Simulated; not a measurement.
# The InAs/GaSb superlattice along [001]: levels across the interface, part 3 of 3

Wanted: how the levels line up in the InAs/GaSb superlattice along [001]. Spin–orbit coupling is left out of the bands unless a step names it.

DFT, LDA, plane-wave PAW, default files, scalar-relativistic.

So far. Step 3 (Layer-resolved bands, DOS and potential): The largest force component on a free atom is 0.006 eV/Å, so the atoms are at rest for these settings too.

## 4. An end member: InAs

System of this step: InAs. It takes space group I-4m2 (No. 119, tetragonal). Conventional cell: a = 4.268 Å, b = 4.268 Å, c = 6.009 Å, α = 90.00°, β = 90.00°, γ = 90.00°. Nearest to In lie 4 As at 2.61 Å. Nearest to As lie 4 In at 2.61 Å. Farther neighbours are not listed.

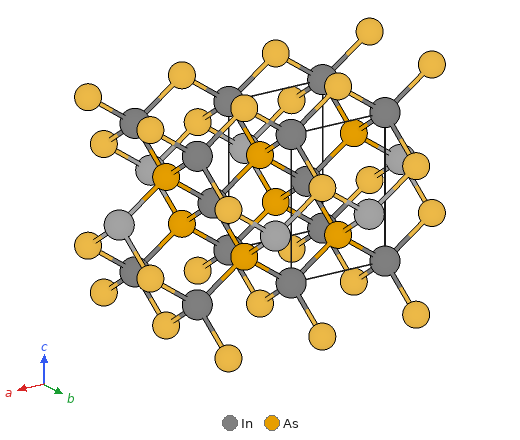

The cell of this step (indium grey, arsenic orange). 2×1×1 cells are drawn. Some periodic images of atoms are drawn too.

The pure end member fixes one end of the scale.

input.yaml reads:

```yaml
crystal:
  lattice:
    - [4.2680965312, 0.0, 0.0]
    - [0.0, 4.2680965312, 0.0]
    - [0.0, 0.0, 6.0093009894]
  atoms:
    - { symbol: In, position: [0.0, 0.0, 0.0] }
    - { symbol: As, position: [0.5, 0.0, 0.25] }
    - { symbol: In, position: [0.5, 0.5, 0.5] }
    - { symbol: As, position: [0.0, 0.5, 0.75] }
kpoints:
  mp_grid: { grid: [8, 8, 6] }
scf:
  occupations: { method: fermi_dirac, width: 0.02 }
  n_extra_bands: 8
hamiltonian:
  xc: lda
  pseudopotentials: { kind: paw }
output:
  forces: true
  stress: true
  write_potential: true
  volumetric_format: []
  dos:
    projected: true
    de: 0.05
    e_range: [-30, 12]
    nscf_kmesh: { grid: [10, 10, 8] }
```

The run is started by

```sh
$ dft run input.yaml --threads 4 --pin off --max-ram 11264MiB --backend cpu --events-out ev --progress --plain --runs-dir out
```

Numbers of over 12 decimals in the logs are rounded to 6 here.

Log:

```text
[...]
Crystal: 4 atoms, lattice volume = 109.469 Å³
Basis set: ecut = 420 eV, 2157 PW (Γ)
Bands: 36, of which v1, the nominal top of the filled ones, is band 28 counted from 1 (27 counted from 0)
Symmetry: 16 space group operations
[...]
k-points: 60 of 384 (time reversal used)
[...]
SCF iter   1: F=—  HF=-20462.504851 eV  |F-HF|=—  |Δ(HF+E_count)|=         —  Δρ=7.20e-3  dr2=4.52e-2  ethr=1.77e-3  ⟨swp⟩=6.7  Hψ=9141  notcnv=0  defer=2
[...]
SCF iter   7: F=-20462.489348 eV  HF=-20462.489348 eV  |F-HF|=3.24e-10  |Δ(HF+E_count)|=   1.24e-7  Δρ=1.77e-6  dr2=3.04e-9  ethr=1.79e-10  ⟨swp⟩=12.8  Hψ=13663  notcnv=0
SCF 1 converged in 7 iterations: F = -20462.489348 eV  dr2 = 3.04e-9
[...]
SCF converged after 7 iterations
Free energy (F): -20462.489348 eV
[...]
Internal energy: -20462.489128 eV  (E = F + TS)
E sigma→0 (E₀):  -20462.489238 eV
Entropy (-TS):   -0.000220 eV (-0.055 meV/atom)
Fermi energy:    7.683081 eV
[...]
--- Stress (GPa, compression-positive) ---
       -0.063714       0.000000      -0.000000
        0.000000      -0.063714       0.000000
        0.000000       0.000000       0.050029
  P = ⅓ Tr σ = -0.0258 GPa (-0.258 kbar)
--- Band table (eV; the first three rows and the last of 60) ---
  k-point 0: bands = [... 24 lower, 5.2758, 7.2754, 7.6595, 7.6595, 7.6803, 9.0642, 9.5965, 11.4995, ... 4 higher]
  k-point 1: bands = [... 24 lower, 5.3839, 6.2171, 7.3878, 7.3878, 8.7357, 9.1264, 9.7632, 11.1244, ... 4 higher]
  k-point 2: bands = [... 24 lower, 5.6993, 5.6993, 6.8021, 6.8021, 9.3582, 9.8146, 10.1438, 10.4292, ... 4 higher]
  k-point 59: bands = [... 24 lower, 4.6469, 4.6469, 4.7194, 4.7194, 11.8498, 11.8498, 11.9038, 11.9038, ... 4 higher]
```

Wall time 6.1 s (4 threads of Intel Xeon 6975P-C (Granite Rapids), shared host); peak memory 0.56 GiB; 23 s of CPU time.

Numbers from this step:

```
free energy                                    : -20462.4893 eV
energy at zero smearing                        : -20462.4892 eV
Fermi energy                                   : 7.683 eV
symmetry operations                            : 16
pressure                                       : -0.02580 GPa
zero of energy                                 : Fermi level
share of occupied states in no projected shell : 0.0018 of the occupied states in the window
DOS at the Fermi level                         : 0.0124 states/eV/cell
```

Simulated valence spectra by photon energy, shown to 13 eV, since a deeper line would dwarf them at some energies; the 100 % can be that line's tail at the edge; this run's widths, added to any smearing of the DOS itself: Gaussian 0.15 eV, Lorentzian 0.1 eV plus 0.08 an eV of depth. The intensity by binding energy, zero at the Fermi level; values in % of the maximum within 13 eV:

```
binding energy (eV)  21.2 eV  40.8 eV  60 eV  1486.7 eV  5950 eV
                  0     7.21     2.08   1.36       3.40     3.77
                  2     99.8     14.4   4.22       33.0     45.2
                  4     15.3     4.94   3.15       10.5     19.7
                  6     27.2     8.11   4.88       19.3     41.1
                  8     1.53     6.46   6.17       8.00     9.42
                 10     5.03     22.9   20.4       41.3     82.9
                 12        -     41.3   40.8       45.7     41.8
```

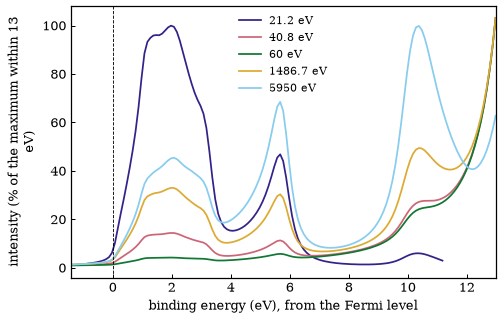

Intensity against binding energy.

Maxima picked by a test of local sharpness, so broad peaks and shoulders can be missing; peaks within 0.45 eV of a curve's cut are left out. Valence peaks, by row:

```
photon energy (eV)  binding energy (eV)  height (% of the maximum within 13 eV)  main shell  its share (%)
              21.2                10.35                                   5.998       In 5p          72.67
              21.2                 5.65                                   46.95       As 4p          95.66
              21.2                    2                                     100       As 4p          88.88
              40.8                14.35                                   561.1       In 4d          99.84
              40.8                 5.65                                   11.31       As 4p          40.44
              40.8                    2                                    14.4       As 4p          62.88
                60                14.35                                   562.3       In 4d          99.93
                60                  5.7                                   5.749       In 4d          63.17
              1487                14.35                                   553.2       In 4d          99.36
              1487                 10.4                                   49.48       As 4s          50.62
              1487                 5.65                                   30.41       In 5s          39.79
              1487                    2                                   33.02       As 4p          69.67
              5950                14.35                                   313.5       In 4d          96.92
              5950                10.35                                     100       As 4s          77.66
              5950                 5.65                                   68.62       In 5s          65.54
              5950                 2.05                                   45.45       As 4p          55.56
```

From the Fermi level. The planar mean, electrostatic potential by z:

| z (Å) | planar mean, electrostatic potential (eV) |
| --- | --- |
| 0.00 | -4.24 |
| 0.40 | -3.38 |
| 0.67 | -2.44 |
| 1.07 | -0.977 |
| 1.34 | 0.0159 |
| 1.74 | -0.194 |
| 2.14 | -1.78 |
| 2.40 | -2.65 |
| 2.80 | -4.02 |
| 3.07 | -4.22 |
| 3.47 | -3.12 |
| 3.74 | -2.24 |
| 4.14 | -0.707 |
| 4.54 | 0.246 |
| 4.81 | -0.441 |
| 5.21 | -2.02 |
| 5.48 | -2.87 |
| 5.88 | -4.14 |

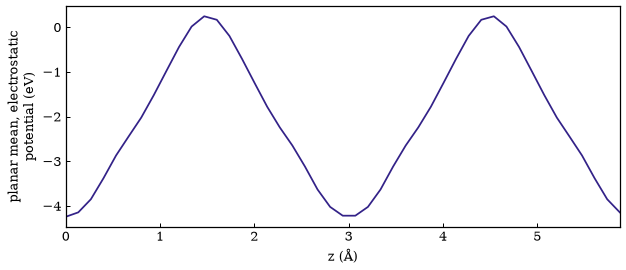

Planar mean, electrostatic potential against z.

The spectra weight each projected shell by its atomic cross section (Dirac–Hartree–Slater) and angular factor, for linear light with the analyser at 0° from the polarisation. Broadening, on top of any smearing of the DOS itself: a Gaussian of 0.15 eV and a Lorentzian of 0.1 eV plus 0.08 times the binding energy (full widths), Fermi edge at 300 K. Curves are cut 10 eV under the photon energy, above any shell that the free atom's threshold puts out of reach, or at the lower edge of the window: 11.2 eV at 21.2 eV, 16.1 eV at 40.8 eV, 16.1 eV at 60 eV, 16.1 eV at 1486.7 eV and 16.1 eV at 5950 eV. Dipole terms alone, which is rough above 3 keV; no background, satellites or final-state effects.

How the area divides among the shells (%):

```csv
shell,21.2 eV,40.8 eV,60 eV,1486.7 eV,5950 eV
In 5s,0.0,0.4,0.3,2.0,9.2
In 5p,11.4,0.6,0.1,1.3,3.6
In 4d,0.0,95.2,98.7,85.6,59.4
As 4s,0.1,1.2,0.7,5.1,19.5
As 4p,88.5,2.6,0.2,6.1,8.4
```

Cross sections used, in Mb an electron:

| shell | 21.2 eV | 40.8 eV | 60 eV | 1486.7 eV | 5950 eV |
| --- | --- | --- | --- | --- | --- |
| In 5s | 0.0079 | 0.041 | 0.042 | 5.0e-4 | 3.6e-5 |
| In 5p | 0.37 | 0.050 | 0.018 | 2.4e-4 | 1.1e-5 |
| In 4d | - | 2.9 | 3.0 | 0.0031 | 4.1e-5 |
| As 4s | 0.0061 | 0.082 | 0.085 | 9.1e-4 | 5.4e-5 |
| As 4p | 1.3 | 0.10 | 0.033 | 5.2e-4 | 1.3e-5 |

The DOS rests on a finite mesh, so a small value at the Fermi level is uncertain. At the Fermi level the DOS is 0.01 states/eV a cell, a small value.

## 5. An end member: GaSb

System of this step: GaSb. The structure is tetragonal, space group I-4m2 (No. 119). Conventional cell: a = 4.268 Å, b = 4.268 Å, c = 6.059 Å, α = 90.00°, β = 90.00°, γ = 90.00°. Nearest to Ga lie 4 Sb at 2.62 Å. Nearest to Sb lie 4 Ga at 2.62 Å. Farther neighbours are not listed.

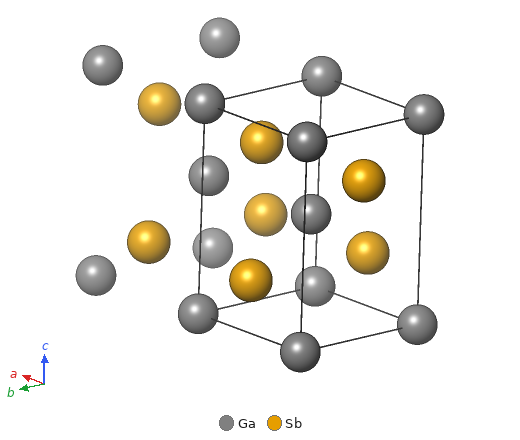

The cell of this step (gallium grey, antimony orange). 2×1×1 cells are drawn. Some periodic images of atoms are drawn too.

The pure end member fixes one end of the scale.

input.yaml, the sections that differ from step 4:

```yaml
crystal:
  lattice:
    - [4.2680965312, 0.0, 0.0]
    - [0.0, 4.2680965312, 0.0]
    - [0.0, 0.0, 6.0585848607]
  atoms:
    - { symbol: Ga, position: [0.0, 0.0, 0.0] }
    - { symbol: Sb, position: [0.5, 0.0, 0.25] }
    - { symbol: Ga, position: [0.5, 0.5, 0.5] }
    - { symbol: Sb, position: [0.0, 0.5, 0.75] }
# kpoints, scf, hamiltonian, output: as in step 4
```

Log:

```text
[...]
Crystal: 4 atoms, lattice volume = 110.367 Å³
Basis set: ecut = 420 eV, 2165 PW (Γ)
Bands: 36, of which v1, the nominal top of the filled ones, is band 28 counted from 1 (27 counted from 0)
Symmetry: 16 space group operations
[...]
k-points: 60 of 384 (time reversal used)
[...]
SCF iter   1: F=—  HF=-20086.107851 eV  |F-HF|=—  |Δ(HF+E_count)|=         —  Δρ=5.87e-3  dr2=1.65e-2  ethr=1.77e-3  ⟨swp⟩=6.6  Hψ=9943  notcnv=0
[...]
SCF iter   7: F=-20086.101691 eV  HF=-20086.101691 eV  |F-HF|=5.78e-9  |Δ(HF+E_count)|=   1.46e-9  Δρ=3.49e-6  dr2=2.08e-8  ethr=1.79e-10  ⟨swp⟩=13.3  Hψ=15895  notcnv=0
SCF 1 converged in 7 iterations: F = -20086.101691 eV  dr2 = 2.08e-8
[...]
SCF converged after 7 iterations
Free energy (F): -20086.101691 eV
[...]
Internal energy: -20086.101560 eV  (E = F + TS)
E sigma→0 (E₀):  -20086.101625 eV
Entropy (-TS):   -0.000131 eV (-0.033 meV/atom)
Fermi energy:    7.927174 eV
[...]
--- Stress (GPa, compression-positive) ---
        0.216795       0.000000      -0.000000
        0.000000       0.216795      -0.000000
       -0.000000      -0.000000      -0.034003
  P = ⅓ Tr σ = 0.1332 GPa (1.332 kbar)
--- Band table (eV; the first three rows and the last of 60) ---
  k-point 0: bands = [... 24 lower, 5.1895, 7.8555, 7.8786, 7.8786, 7.9550, 8.6944, 8.9928, 10.6329, ... 4 higher]
  k-point 1: bands = [... 24 lower, 5.2981, 6.4773, 7.5035, 7.5035, 8.6458, 9.2234, 9.2909, 10.3781, ... 4 higher]
  k-point 2: bands = [... 24 lower, 5.6185, 5.6185, 6.7992, 6.7992, 8.7456, 9.4980, 9.9027, 10.5682, ... 4 higher]
  k-point 59: bands = [... 24 lower, 4.3465, 4.3465, 4.5733, 4.5733, 11.5950, 11.5950, 12.1306, 12.1306, ... 4 higher]
```

Run time: 6.3 s. Hardware: 4 threads; peak memory 0.56 GiB.

Numbers from this step:

* free energy: -20086.1017 eV
* energy at zero smearing: -20086.1016 eV
* Fermi energy: 7.927 eV
* pressure: 0.1332 GPa
* gap on the k-mesh: 0.07646 eV
* zero of energy: valence-band maximum
* share of occupied states in no projected shell: 0.0014 of the occupied states in the window

Simulated valence spectra by photon energy, shown to 13 eV, since a deeper line would dwarf them at some energies; the 100 % can be that line's tail at the edge; this run's widths, added to any smearing of the DOS itself: Gaussian 0.6 eV, Lorentzian 0.05 eV plus 0.05 an eV of depth. Intensity against binding energy, zero at the valence-band maximum; values in % of the maximum within 13 eV:

```csv
binding energy (eV),21.2 eV,150 eV,900 eV,1486.7 eV,8047.8 eV
0,6.70,2.95,9.23,8.90,4.22
2,97.5,14.3,83.6,93.7,56.2
4,28.6,9.12,36.1,38.8,25.8
6,29.6,17.5,63.1,70.1,56.9
8,2.40,11.3,19.8,16.5,9.45
10,10.7,38.7,95.1,98.6,97.6
12,-,51.0,59.4,39.2,13.9
```

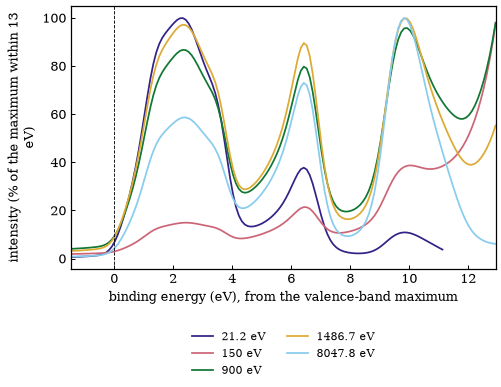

Intensity against binding energy.

From the valence-band maximum. The planar mean, electrostatic potential by z:

```csv
z (Å),"planar mean, electrostatic potential (eV)"
0.00,-2.10
0.40,-2.12
0.67,-2.47
1.08,-3.11
1.35,-3.51
1.75,-3.44
2.15,-2.76
2.42,-2.37
2.83,-2.09
3.10,-2.10
3.50,-2.18
3.77,-2.57
4.17,-3.24
4.58,-3.58
4.85,-3.35
5.25,-2.67
5.52,-2.26
5.92,-2.10
```

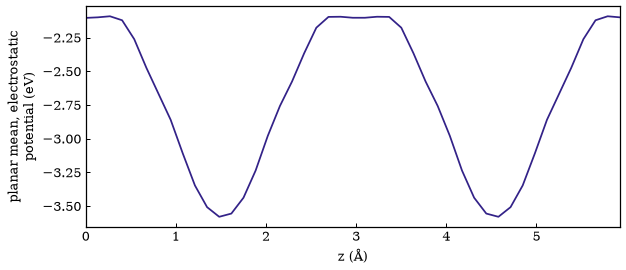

Planar mean, electrostatic potential, plotted against z.

Recipe: projected DOS times atomic cross section and asymmetry factor (linear light, 30° from the polarisation), occupied states only, Fermi edge at 77 K, a Lorentzian width of 0.05 eV growing by 0.05 eV per eV of binding energy, and a resolution of 0.6 eV. Curves are cut 10 eV under the photon energy, above any shell that the free atom's threshold puts out of reach, or at the lower edge of the window: 11.2 eV at 21.2 eV, 30 eV at 150 eV, 30 eV at 900 eV, 30 eV at 1486.7 eV and 30 eV at 8047.8 eV. Matrix elements of the solid and inelastic losses aren't modelled, nor non-dipole terms, which matter above 3 keV.

Share of each shell in the spectrum's area (%), by photon energy:

```
shell  21.2 eV  150 eV  900 eV  1486.7 eV  8047.8 eV
Ga 4s      0.3     0.7     1.1        1.7        9.3
Ga 4p     18.8     0.3     0.7        0.9        1.3
Ga 3d      0.0    95.9    36.6       25.2        5.6
Sb 5s      0.2     0.8     1.5        2.4       18.4
Sb 5p     80.7     0.5     2.2        3.5       13.6
Sb 4d      0.0     1.8    57.9       66.3       51.7
```

## 6. Summary of results

What this shows: No offset is given: the route used here needs clear gaps, and this functional, which underestimates gaps, leaves none in the superlattice and InAs. A full set of core levels wasn't obtained in this session. At 21.2 eV the valence spectrum has its highest listed peaks within 10.8 eV at 1.8 eV (As 4p), 2.4 eV (As 4p) and 6.0 eV (As 4p). At 1486.7 eV the valence spectrum has its highest listed peaks within 13 eV at 1.8 eV (mixed, As 4p leading), 2.4 eV (mixed, As 4p leading), 6.0 eV (mixed, As 4p leading) and 10.6 eV (mixed, As 4s leading), and the deeper In 4d line at 14.7 eV is higher still (without the spin–orbit splitting that a measurement shows). The shell named is the one with most of the intensity, cross sections included, not always the one with most states there. The k-mesh shows a small opening between filled and empty bands, but along the path they come within 0.05 eV of each other or close in steeply between the sampled points, which is below what this mesh and smearing resolve, so no gap is quoted; energies count from the top of the filled bands on the mesh, a little under the Fermi level. Semilocal functionals put filled localised shells such as In 4d too near the top of the filled states. Spin–orbit coupling is left out, which matters for the heavy atoms here.

[Logs are printed without paths, hosts, clocks, repeated set-up lines and the standing remarks that a program may print on its own settings, such as how far it seeks lower states.]

[Hosts, paths, dates, database ids (printed as entryN), source tags and the programs' standing remarks are cut or masked in the printed files.]

[Maps of the electrostatic potential energy from the program leave out the sawtooth potential of an applied field or a dipole correction, so their vacuum need not be flat; work functions include it.]
